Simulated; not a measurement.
# Real and imaginary parts of ε for AgI

AgI in the hexagonal space group P6₃mc; a = 4.590 Å and c = 7.520 Å. The program computed the response with PBEsol, from independent transitions between the bands, on a mesh of 9 × 9 × 5 k-points with the bands interpolated in between, with Gaussian lines of 0.17 eV full width.

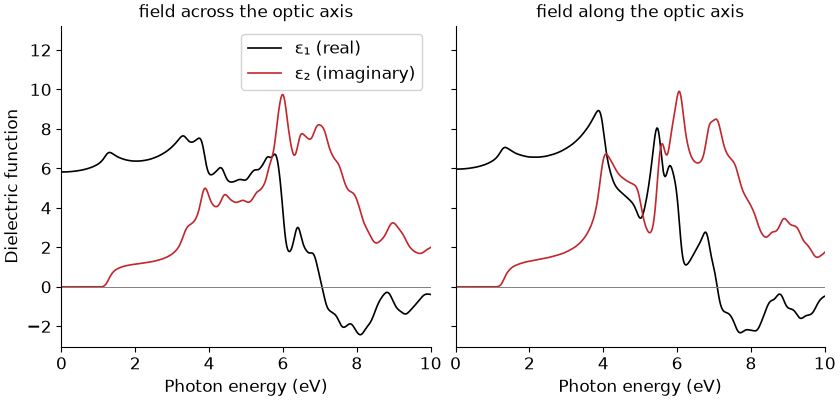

With the ions held still, the dielectric constant at zero frequency is 5.82 with the field across the optic axis; its root, 2.41, is the refractive index between the lattice vibrations and the gap. ε₂ is largest at 6.0 eV, where it reaches 9.74, with further clear peaks at 3.9, 7.0 and 9.0 eV. ε₁ turns negative at 7.1 eV. With the field along the optic axis, ε₁ starts from 5.96 (an index of 2.44). ε₂ is largest at 6.0 eV, where it reaches 9.91, with further clear peaks at 4.1, 7.0 and 8.9 eV. ε₁ turns negative at 7.1 eV. The smallest vertical gap is 1.24 eV.

Excitons are missing, so measured absorption is stronger near its onset. Local fields are left out too. Two errors of the gap work against each other: PBEsol as a rule makes it too small, and leaving out spin–orbit coupling, which is sizeable for I, as a rule makes it too large.

Run time: 96 s on 4 threads of Arm Neoverse V1, shared host (SCF, optical response and bands, PBEsol, AgI, 4 atoms, k-mesh 6×6×3, cutoff 420 eV, dense mesh 9×9×5).
